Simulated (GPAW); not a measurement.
# Electron bands of MoS₂

MoS₂ (space group P6₃/mmc, No. 194); a = 3.169 Å and c = 12.324 Å. The plot shows bands taken from an LDA calculation by GPAW (a plane-wave cutoff of 450 eV). Dots are the computed points. Zero is the top of the valence band.

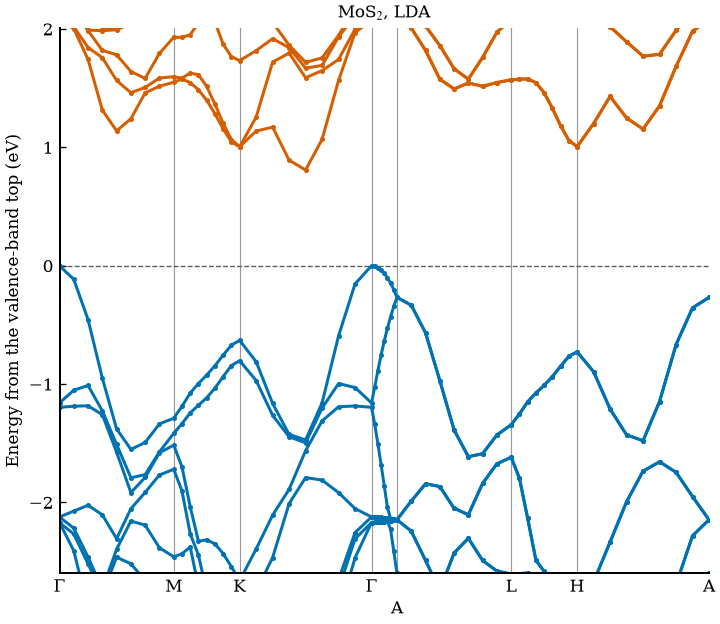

## Read from the plot

1. Where on the path does the valence band peak?
2. Where does the lowest empty state lie?
3. Is the gap on this path direct, and how large is it?

## Answers

1. At Γ.
2. Between Γ and K (about 50 % of the way from Γ).
3. Indirect, 0.81 eV; the smallest vertical gap is 1.64 eV.

LDA as a rule gives too small a gap, so the measured one is probably larger. The run leaves out spin–orbit coupling, which splits some of these bands by up to a few tenths of an eV.

Measured cost of this study's runs, whether or not they are used above (GPAW, LDA, MoS2, 6 atoms, cutoff 450 eV), all on 4 MPI ranks of Arm Neoverse V1, shared host:

| run | k-mesh | wall time |
| --- | --- | --- |
| SCF | 9×9×2 | 14 s |
| bands | – | 30 s |

Each time is that of one step. Some steps read the files of earlier runs, which need not all be listed here.
